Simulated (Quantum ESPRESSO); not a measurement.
# How volume changes the magnetism of TiBr₂

TiBr₂, trigonal, space group P3̄m1 (No. 164), with a = 3.629 Å and c = 6.492 Å. Two magnetic states were followed over a range of volumes, computed with PBE in Quantum ESPRESSO (a plane-wave cutoff of 544 eV and 8 × 8 × 4 k-points); the cell was scaled and nothing relaxed.

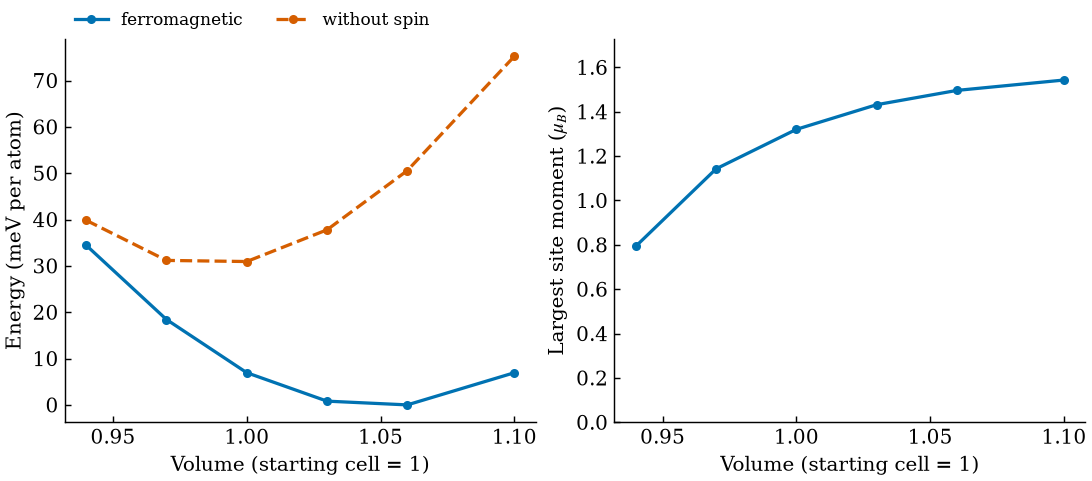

Of the states tried, the ferromagnetic one is lowest at every volume. In the ferromagnetic state the largest moment grows from 0.79 to 1.54 μB as the cell expands from 0.94 to 1.10. The magnetic state wants more room: its energy is lowest near 1.05, that without spin near 0.99. This is the magnetovolume effect. Whether the real crystal orders in this way isn't compared here.

Measured cost of this study's runs, whether or not they are used above (Quantum ESPRESSO's pw.x, SCF, TiBr2, 3 atoms, k-mesh 8×8×4, cutoff 544.2 eV), all on 2 MPI ranks of Intel Xeon 6975P-C (Granite Rapids), shared host:

| level | runs | wall time |
| --- | --- | --- |
| PBE, spin-polarised | 6 | 29 to 49 s each |
| PBE | 6 | 12 to 15 s each |

[This study's Quantum ESPRESSO runs used version 7.5.]
